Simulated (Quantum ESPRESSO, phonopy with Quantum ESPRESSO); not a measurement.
# Grüneisen parameters and expansion of ZnSe (F-43m), part 7 of 8

Which modes of ZnSe drive its thermal expansion?

Quantum ESPRESSO 7.5; DFT LDA, scalar-relativistic, plane waves, GBRV ultrasoft pseudopotentials.

So far. Step 16 (Lattice dynamics at this volume, V/V0 0.985): The time given is that of the 2 pw.x runs on displaced cells behind this step, not all of which are shown. Step 17 (Self-consistent run, V/V0 1.03): The run ends at a pressure of -1.96 GPa.

### Step 18. Born charges and dielectric tensor

In a polar crystal the Born charges and ε∞ give the long-range dipole term that a finite supercell misses.

Contents of ph.in:

```
phonons
&INPUTPH
  prefix = 'x'
  outdir = './tmp'
  fildyn = 'x.dyn'
  tr2_ph = 1.0d-18
  epsil  = .true.
/
0.000000000 0.000000000 0.000000000
```

Contents of scf.in:

```
&CONTROL
  calculation = 'scf'
  prefix      = 'x'
  outdir      = './tmp'
  pseudo_dir  = './pseudo'
  tprnfor     = .true.
  tstress     = .true.
/
&SYSTEM
  ibrav       = 0
  nat         = 2
  ntyp        = 2
  ecutwfc     = 45.0
  ecutrho     = 270.0
  occupations = 'fixed'
  nbnd        = 15
/
&ELECTRONS
  conv_thr         = 1.0d-12
  mixing_beta      = 0.7
  electron_maxstep = 100
/
ATOMIC_SPECIES
 Zn     65.3800  Zn.upf
 Se     78.9710  Se.upf
CELL_PARAMETERS angstrom
     0.000000000    2.809124825    2.809124825
     2.809124825    0.000000000    2.809124825
     2.809124825    2.809124825    0.000000000
ATOMIC_POSITIONS crystal
 Zn     0.000000000   0.000000000   0.000000000
 Se     0.250000000   0.250000000   0.250000000
K_POINTS automatic
 8 8 8 0 0 0
```

Launch:

```console
$ OMP_NUM_THREADS=1 mpirun -n 8 ph.x -nk 8 -in ph.in > ph.out
```

What it wrote:

```text
[banner, memory and clock lines left out]
Program PHONON v.7.5

     ./tmp/x.save/

     IMPORTANT: XC functional enforced from input :
     Exchange-correlation= PZ
                           (   1   1   0   0   0   0   0)
     Any further DFT definition will be discarded
     Please, verify this is what you really want

     G-vector sticks info

     Reading collected, re-writing distributed wavefunctions in ./tmp/

     Number and degeneracy of irreps per q-point
       N         xq(1)         xq(2)         xq(3)   N irreps
[...]
freq (    1) =      -0.168636 [THz] =      -5.625086 [cm-1]
     freq (    2) =      -0.168636 [THz] =      -5.625086 [cm-1]
     freq (    3) =      -0.168636 [THz] =      -5.625086 [cm-1]
     freq (    4) =       6.262084 [THz] =     208.880649 [cm-1]
     freq (    5) =       6.262084 [THz] =     208.880649 [cm-1]
     freq (    6) =       6.262084 [THz] =     208.880649 [cm-1]
 **************************************************************************

     Mode symmetry, T_d (-43m)  point group:

     freq (   1-   3) =         -5.6  [cm-1]   --> T_2  G_15 P_4   I+R
     freq (   4-   6) =        208.9  [cm-1]   --> T_2  G_15 P_4   I+R
```

Elapsed: 1.8 min, on 8 MPI ranks of Arm Neoverse V1, shared host; 14 min of CPU time.

The Born charges sum to zero within 0.057 e; the rest is removed before use. Acoustic frequencies in this log differ from zero by the error of the sum rule, which ph.x does not impose.

### Step 19. Forces on a displaced cell

One atom (for the harmonic constants) or a pair of atoms (for the cubic ones) is moved by a few hundredths of an ångström; the forces on all atoms give a column of force constants. The threshold is tight because the forces are small.

System of this step: ZnSe. Symmetry: Cm, No. 8, monoclinic system. Conventional cell: a = 13.762 Å, b = 7.945 Å, c = 7.945 Å, α = 90.00°, β = 125.26°, γ = 90.00°. Nearest to Zn lie 4 Se at 2.42 to 2.45 Å. Nearest to Zn lie 4 Se at 2.43 Å. Zn has 4 Se at 2.43 Å nearest. Nearest to Zn lie 4 Se at 2.43 Å. Farther neighbours and most contacts between anions are not listed.

Contents of disp-00001.in:

```
&CONTROL
  calculation = 'scf'
  prefix      = 'x'
  outdir      = './tmp'
  pseudo_dir  = './pseudo'
  tprnfor     = .true.
  disk_io     = 'none'
/
&SYSTEM
  ibrav       = 0
  nat         = 16
  ntyp        = 2
  ecutwfc     = 45.0
  ecutrho     = 270.0
  occupations = 'fixed'
  nbnd        = 106
/
&ELECTRONS
  conv_thr         = 1.0d-11
  mixing_beta      = 0.7
  electron_maxstep = 100
/
ATOMIC_SPECIES
 Zn     65.3800  Zn.upf
 Se     78.9710  Se.upf
CELL_PARAMETERS angstrom
     0.000000000    5.618249650    5.618249650
     5.618249650    0.000000000    5.618249650
     5.618249650    5.618249650    0.000000000
ATOMIC_POSITIONS crystal
 Zn     0.002517178   0.000000000   0.000000000
 Zn     0.500000000   0.000000000   0.000000000
 Zn     0.000000000   0.500000000   0.000000000
 Zn     0.500000000   0.500000000   0.000000000
 Zn     0.000000000   0.000000000   0.500000000
 Zn     0.500000000   0.000000000   0.500000000
 Zn     0.000000000   0.500000000   0.500000000
 Zn     0.500000000   0.500000000   0.500000000
 Se     0.125000000   0.125000000   0.125000000
 Se     0.625000000   0.125000000   0.125000000
 Se     0.125000000   0.625000000   0.125000000
 Se     0.625000000   0.625000000   0.125000000
 Se     0.125000000   0.125000000   0.625000000
 Se     0.625000000   0.125000000   0.625000000
 Se     0.125000000   0.625000000   0.625000000
 Se     0.625000000   0.625000000   0.625000000
K_POINTS automatic
 3 3 3 0 0 0
```

Launch:

```console
$ OMP_NUM_THREADS=1 mpirun -n 4 pw.x -nk 4 -in disp-00001.in > disp-00001.out
```

What it wrote:

```text
[banner, memory and clock lines left out]
Program PWSCF v.7.5

     Message from routine setup:
     using ibrav=0 with symmetry is DISCOURAGED, use correct ibrav instead

     G-vector sticks info

     bravais-lattice index     =            0
     lattice parameter (alat)  =      15.0146  a.u.
     unit-cell volume          =    2393.4794 (a.u.)^3
     number of atoms/cell      =           16
     number of atomic types    =            2
     number of electrons       =       208.00
[...]
atom    1 type  1   force =    -0.00016604   -0.00353211   -0.00353211
     atom    2 type  1   force =     0.00000320    0.00053973    0.00053973
     atom    3 type  1   force =     0.00027480   -0.00037098    0.00026554
[...]
atom   15 type  2   force =    -0.00003226    0.00000313    0.00000313
     atom   16 type  2   force =     0.00003153    0.00000338    0.00000338

     Total force =     0.006284     Total SCF correction =     0.000007
     Message from routine punch:
     Nothing written, as per user request (disk_io='none')
[key lines of the parts left out:]
!    total energy              =   -4036.20272465 Ry
convergence has been achieved in  13 iterations
```

The job ended after 4.4 min (4 MPI ranks).

### Step 20. Phonons, V/V0 1.03

This step: DFT LDA, scalar-relativistic, plane waves, GBRV ultrasoft pseudopotentials (phonopy with Quantum ESPRESSO 4.10.0 / 7.5).

The job ended after 4.5 min (8 threads).

Phonopy, LO-TO term from ph.x's tensors. The phonon branches at the labelled points (cm⁻¹):

```tsv
point	branch 1	branch 2	branch 3	branch 4	branch 5	branch 6
Γ	0	0	0	209	209	242
X	72	72	193	200	212	212
U	68	106	173	190	211	223
jump to K	68	106	173	190	211	223
Γ	0	0	0	209	209	242
L	55	55	172	210	210	211
W	85	104	174	182	217	221
X	72	72	193	200	212	212
```

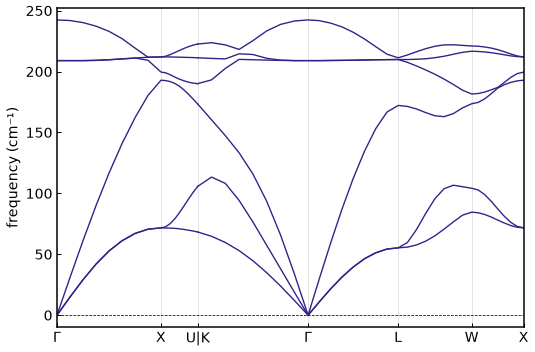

Phonon branches along the path.

No mode is imaginary beyond numerical noise along the path. The highest zone-centre mode (no LO–TO term) moved by -4.9 % for a volume change of +3.0 %.

The time given is that of the 2 pw.x runs on displaced cells behind this step, not all of which are shown.

### Step 21. Self-consistent run, V/V0 0.97

A tight ground state at this cell gives the energy and pressure of this member.

This step: DFT LDA, scalar-relativistic, plane waves, GBRV ultrasoft pseudopotentials (Quantum ESPRESSO 7.5).

System of this step: ZnSe. Symmetry: F-43m, No. 216, cubic system. Conventional cell: a = 5.507 Å, b = 5.507 Å, c = 5.507 Å, α = 90.00°, β = 90.00°, γ = 90.00°. Zn has 4 Se at 2.38 Å nearest. Nearest to Se lie 4 Zn at 2.38 Å. Farther neighbours and most contacts between anions are not listed.

Edit scf.in of step 18 so:

```diff
@@ -26,5 +26,5 @@
 CELL_PARAMETERS angstrom
-     0.000000000    2.809124825    2.809124825
-     2.809124825    0.000000000    2.809124825
-     2.809124825    2.809124825    0.000000000
+     0.000000000    2.753483897    2.753483897
+     2.753483897    0.000000000    2.753483897
+     2.753483897    2.753483897    0.000000000
 ATOMIC_POSITIONS crystal
```

Launch:

```console
$ OMP_NUM_THREADS=1 mpirun -n 8 pw.x -nk 8 -in scf.in > scf.out
```

What it wrote:

```text
[banner, memory and clock lines left out]
Program PWSCF v.7.5

     Message from routine setup:
     using ibrav=0 with symmetry is DISCOURAGED, use correct ibrav instead

     G-vector sticks info

     bravais-lattice index     =            0
     lattice parameter (alat)  =       7.3586  a.u.
     unit-cell volume          =     281.7567 (a.u.)^3
     number of atoms/cell      =            2
     number of atomic types    =            2
     number of electrons       =        26.00
[...]
atom    2 type  2   force =     0.00000000    0.00000000    0.00000000

     Total force =     0.000000     Total SCF correction =     0.000000

     Computing stress (Cartesian axis) and pressure

          total   stress  (Ry/bohr**3)                   (kbar)     P=       24.29
   0.00016511   0.00000000   0.00000000           24.29        0.00        0.00
   0.00000000   0.00016511   0.00000000            0.00       24.29        0.00
   0.00000000   0.00000000   0.00016511            0.00        0.00       24.29

     XML data file, charge density, pseudopotentials, collected wavefunctions
[key lines of the parts left out:]
!    total energy              =    -504.52532290 Ry
convergence has been achieved in  10 iterations
```

Elapsed: 3.2 s, on 8 MPI ranks; 25 s of CPU time.

The run ends at a pressure of 2.43 GPa.

### Step 22. Born charges and dielectric tensor

In a polar crystal the Born charges and ε∞ give the long-range dipole term that a finite supercell misses.

ph.in is that of step 18.

scf.in is that of step 21.

Launch:

```console
$ OMP_NUM_THREADS=1 mpirun -n 8 ph.x -nk 8 -in ph.in > ph.out
```

What it wrote:

```text
[banner, memory and clock lines left out]
Program PHONON v.7.5

     ./tmp/x.save/

     IMPORTANT: XC functional enforced from input :
     Exchange-correlation= PZ
                           (   1   1   0   0   0   0   0)
     Any further DFT definition will be discarded
     Please, verify this is what you really want

     G-vector sticks info

     Reading collected, re-writing distributed wavefunctions in ./tmp/

     Number and degeneracy of irreps per q-point
       N         xq(1)         xq(2)         xq(3)   N irreps
[...]
freq (    1) =      -0.207531 [THz] =      -6.922481 [cm-1]
     freq (    2) =      -0.207531 [THz] =      -6.922481 [cm-1]
     freq (    3) =      -0.207531 [THz] =      -6.922481 [cm-1]
     freq (    4) =       6.930060 [THz] =     231.161933 [cm-1]
     freq (    5) =       6.930060 [THz] =     231.161933 [cm-1]
     freq (    6) =       6.930060 [THz] =     231.161933 [cm-1]
 **************************************************************************

     Mode symmetry, T_d (-43m)  point group:

     freq (   1-   3) =         -6.9  [cm-1]   --> T_2  G_15 P_4   I+R
     freq (   4-   6) =        231.2  [cm-1]   --> T_2  G_15 P_4   I+R
```

Elapsed: 68 s, on 8 MPI ranks.

ε∞:

```
8.12 0.00 0.00
0.00 8.12 0.00
0.00 0.00 8.12
```

The Born charges sum to zero within 0.054 e; the rest is removed before use. Acoustic frequencies in this log differ from zero by the error of the sum rule, which ph.x does not impose.

### Step 23. A displaced supercell

One atom (for the harmonic constants) or a pair of atoms (for the cubic ones) is moved by a few hundredths of an ångström; the forces on all atoms give a column of force constants. The threshold is tight because the forces are small.

System of this step: ZnSe. It takes space group Cm (No. 8, monoclinic). Conventional cell: a = 13.489 Å, b = 7.788 Å, c = 7.788 Å, α = 90.00°, β = 125.26°, γ = 90.00°. Zn has 4 Se at 2.37 to 2.40 Å nearest. Zn has 4 Se at 2.38 Å nearest. Nearest to Zn lie 4 Se at 2.38 Å. Nearest to Zn lie 4 Se at 2.38 Å. Farther neighbours and most contacts between anions are not listed.

Edit disp-00001.in of step 19 so:

```diff
@@ -26,7 +26,7 @@
 CELL_PARAMETERS angstrom
-     0.000000000    5.618249650    5.618249650
-     5.618249650    0.000000000    5.618249650
-     5.618249650    5.618249650    0.000000000
+     0.000000000    5.506967794    5.506967794
+     5.506967794    0.000000000    5.506967794
+     5.506967794    5.506967794    0.000000000
 ATOMIC_POSITIONS crystal
- Zn     0.002517178   0.000000000   0.000000000
+ Zn     0.002568044   0.000000000   0.000000000
  Zn     0.500000000   0.000000000   0.000000000
```

Launch:

```console
$ OMP_NUM_THREADS=1 mpirun -n 4 pw.x -nk 4 -in disp-00001.in > disp-00001.out
```

What it wrote:

```text
[banner, memory and clock lines left out]
Program PWSCF v.7.5

     Message from routine setup:
     using ibrav=0 with symmetry is DISCOURAGED, use correct ibrav instead

     G-vector sticks info

     bravais-lattice index     =            0
     lattice parameter (alat)  =      14.7172  a.u.
     unit-cell volume          =    2254.0534 (a.u.)^3
     number of atoms/cell      =           16
     number of atomic types    =            2
     number of electrons       =       208.00
[...]
atom    1 type  1   force =    -0.00020405   -0.00429923   -0.00429923
     atom    2 type  1   force =     0.00000405    0.00055392    0.00055392
     atom    3 type  1   force =     0.00027958   -0.00036105    0.00027454
[...]
atom   15 type  2   force =    -0.00003627    0.00000181    0.00000181
     atom   16 type  2   force =     0.00003549    0.00000213    0.00000213

     Total force =     0.007783     Total SCF correction =     0.000003
     Message from routine punch:
     Nothing written, as per user request (disk_io='none')
[key lines of the parts left out:]
!    total energy              =   -4036.19846331 Ry
convergence has been achieved in  13 iterations
```

It took 3.3 min on 4 MPI ranks; 13 min of CPU time.

### Step 24. Lattice dynamics at this volume, V/V0 0.97

This step: DFT LDA, scalar-relativistic, plane waves, GBRV ultrasoft pseudopotentials (phonopy with Quantum ESPRESSO 4.10.0 / 7.5).

It took 3.3 min on 8 threads; 26 min of CPU time.

Phonopy, LO-TO term from ph.x's tensors. Phonon branches along the path, in cm⁻¹:

```tsv
point	branch 1	branch 2	branch 3	branch 4	branch 5	branch 6
Γ	0	0	0	231	231	263
X	64	64	210	214	239	239
U	61	102	187	208	238	250
jump to K	61	102	187	208	238	250
Γ	0	0	0	231	231	263
L	50	50	178	235	235	235
W	81	99	190	198	244	248
X	64	64	210	214	239	239
```

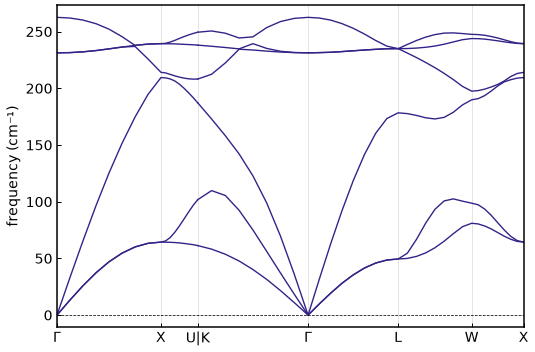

Phonon branches along the path.

No mode is imaginary beyond numerical noise along the path. The highest zone-centre mode (no LO–TO term) moved by +5.2 % for a volume change of -3.0 %.

The time given is that of the 2 pw.x runs on displaced cells behind this step, not all of which are shown.

### Step 25. Self-consistent run, V/V0 1.045

A tight ground state at this cell gives the energy and pressure of this member.

This step: DFT LDA, scalar-relativistic, plane waves, GBRV ultrasoft pseudopotentials (Quantum ESPRESSO 7.5).

System of this step: ZnSe. It takes space group F-43m (No. 216, cubic). Conventional cell: a = 5.645 Å, b = 5.645 Å, c = 5.645 Å, α = 90.00°, β = 90.00°, γ = 90.00°. Nearest to Zn lie 4 Se at 2.44 Å. Se has 4 Zn at 2.44 Å nearest. Farther neighbours and most contacts between anions are not listed.

Edit scf.in of step 22 so:

```diff
@@ -26,5 +26,5 @@
 CELL_PARAMETERS angstrom
-     0.000000000    2.753483897    2.753483897
-     2.753483897    0.000000000    2.753483897
-     2.753483897    2.753483897    0.000000000
+     0.000000000    2.822695687    2.822695687
+     2.822695687    0.000000000    2.822695687
+     2.822695687    2.822695687    0.000000000
 ATOMIC_POSITIONS crystal
```

Launch:

```console
$ OMP_NUM_THREADS=1 mpirun -n 8 pw.x -nk 8 -in scf.in > scf.out
```

What it wrote:

```text
[banner, memory and clock lines left out]
Program PWSCF v.7.5

     Message from routine setup:
     using ibrav=0 with symmetry is DISCOURAGED, use correct ibrav instead

     G-vector sticks info

     bravais-lattice index     =            0
     lattice parameter (alat)  =       7.5436  a.u.
     unit-cell volume          =     303.5420 (a.u.)^3
     number of atoms/cell      =            2
     number of atomic types    =            2
     number of electrons       =        26.00
[...]
atom    2 type  2   force =     0.00000000   -0.00000000   -0.00000000

     Total force =     0.000000     Total SCF correction =     0.000000

     Computing stress (Cartesian axis) and pressure

          total   stress  (Ry/bohr**3)                   (kbar)     P=      -28.55
  -0.00019405  -0.00000000   0.00000000          -28.55       -0.00        0.00
  -0.00000000  -0.00019405   0.00000000           -0.00      -28.55        0.00
   0.00000000   0.00000000  -0.00019405            0.00        0.00      -28.55

     XML data file, charge density, pseudopotentials, collected wavefunctions
[key lines of the parts left out:]
!    total energy              =    -504.52519300 Ry
convergence has been achieved in  10 iterations
```

It took 4.7 s on 8 MPI ranks.

The run ends at a pressure of -2.85 GPa.

### Step 26. Zone-centre response

In a polar crystal the Born charges and ε∞ give the long-range dipole term that a finite supercell misses.

ph.in is that of step 22.

scf.in is that of step 25.

Launch:

```console
$ OMP_NUM_THREADS=1 mpirun -n 8 ph.x -nk 8 -in ph.in > ph.out
```

What it wrote:

```text
[banner, memory and clock lines left out]
Program PHONON v.7.5

     ./tmp/x.save/

     IMPORTANT: XC functional enforced from input :
     Exchange-correlation= PZ
                           (   1   1   0   0   0   0   0)
     Any further DFT definition will be discarded
     Please, verify this is what you really want

     G-vector sticks info

     Reading collected, re-writing distributed wavefunctions in ./tmp/

     Number and degeneracy of irreps per q-point
       N         xq(1)         xq(2)         xq(3)   N irreps
[...]
freq (    1) =      -0.204155 [THz] =      -6.809867 [cm-1]
     freq (    2) =      -0.204155 [THz] =      -6.809867 [cm-1]
     freq (    3) =      -0.204155 [THz] =      -6.809867 [cm-1]
     freq (    4) =       6.104540 [THz] =     203.625539 [cm-1]
     freq (    5) =       6.104540 [THz] =     203.625539 [cm-1]
     freq (    6) =       6.104540 [THz] =     203.625539 [cm-1]
 **************************************************************************

     Mode symmetry, T_d (-43m)  point group:

     freq (   1-   3) =         -6.8  [cm-1]   --> T_2  G_15 P_4   I+R
     freq (   4-   6) =        203.6  [cm-1]   --> T_2  G_15 P_4   I+R
```

The job ended after 1.8 min (8 MPI ranks).

The Born charges sum to zero within 0.059 e; the rest is removed before use. Acoustic frequencies in this log differ from zero by the error of the sum rule, which ph.x does not impose.

### Step 27. Forces on a displaced cell

One atom (for the harmonic constants) or a pair of atoms (for the cubic ones) is moved by a few hundredths of an ångström; the forces on all atoms give a column of force constants. The threshold is tight because the forces are small.

System of this step: ZnSe. It takes space group Cm (No. 8, monoclinic). Conventional cell: a = 13.828 Å, b = 7.984 Å, c = 7.984 Å, α = 90.00°, β = 125.26°, γ = 90.00°. Nearest to Zn lie 4 Se at 2.43 to 2.46 Å. Nearest to Zn lie 4 Se at 2.44 Å. Zn has 4 Se at 2.44 Å nearest. Nearest to Zn lie 4 Se at 2.44 Å. Farther neighbours and most contacts between anions are not listed.

Edit disp-00001.in of step 23 so:

```diff
@@ -26,7 +26,7 @@
 CELL_PARAMETERS angstrom
-     0.000000000    5.506967794    5.506967794
-     5.506967794    0.000000000    5.506967794
-     5.506967794    5.506967794    0.000000000
+     0.000000000    5.645391374    5.645391374
+     5.645391374    0.000000000    5.645391374
+     5.645391374    5.645391374    0.000000000
 ATOMIC_POSITIONS crystal
- Zn     0.002568044   0.000000000   0.000000000
+ Zn     0.002505076   0.000000000   0.000000000
  Zn     0.500000000   0.000000000   0.000000000
```

Launch:

```console
$ OMP_NUM_THREADS=1 mpirun -n 4 pw.x -nk 4 -in disp-00001.in > disp-00001.out
```

What it wrote:

```text
[banner, memory and clock lines left out]
Program PWSCF v.7.5

     Message from routine setup:
     using ibrav=0 with symmetry is DISCOURAGED, use correct ibrav instead

     G-vector sticks info

     bravais-lattice index     =            0
     lattice parameter (alat)  =      15.0872  a.u.
     unit-cell volume          =    2428.3359 (a.u.)^3
     number of atoms/cell      =           16
     number of atomic types    =            2
     number of electrons       =       208.00
[...]
atom    1 type  1   force =    -0.00015683   -0.00336423   -0.00336423
     atom    2 type  1   force =     0.00000360    0.00053622    0.00053622
     atom    3 type  1   force =     0.00027383   -0.00037225    0.00026280
[...]
atom   15 type  2   force =    -0.00003113    0.00000331    0.00000331
     atom   16 type  2   force =     0.00003007    0.00000372    0.00000372

     Total force =     0.005961     Total SCF correction =     0.000001
     Message from routine punch:
     Nothing written, as per user request (disk_io='none')
[key lines of the parts left out:]
!    total energy              =   -4036.19774960 Ry
convergence has been achieved in  14 iterations
```

Elapsed: 4.7 min, on 4 MPI ranks; 19 min of CPU time.

(Continued in part 8 of 8.)

[Logs are printed without paths, hosts, clocks, repeated set-up lines and the standing remarks that a program may print on its own settings, such as how far it seeks lower states.]

[Hosts, paths, dates, database ids (printed as entryN), source tags and the programs' standing remarks are cut or masked in the printed files.]

[A step with changed settings may run another functional than the one named; its input shows which.]

[Pressures of single members of a volume series are the stress at the run's cutoff; with an incomplete basis they can lie off −dE/dV of the same runs, and they are not shown converged.]
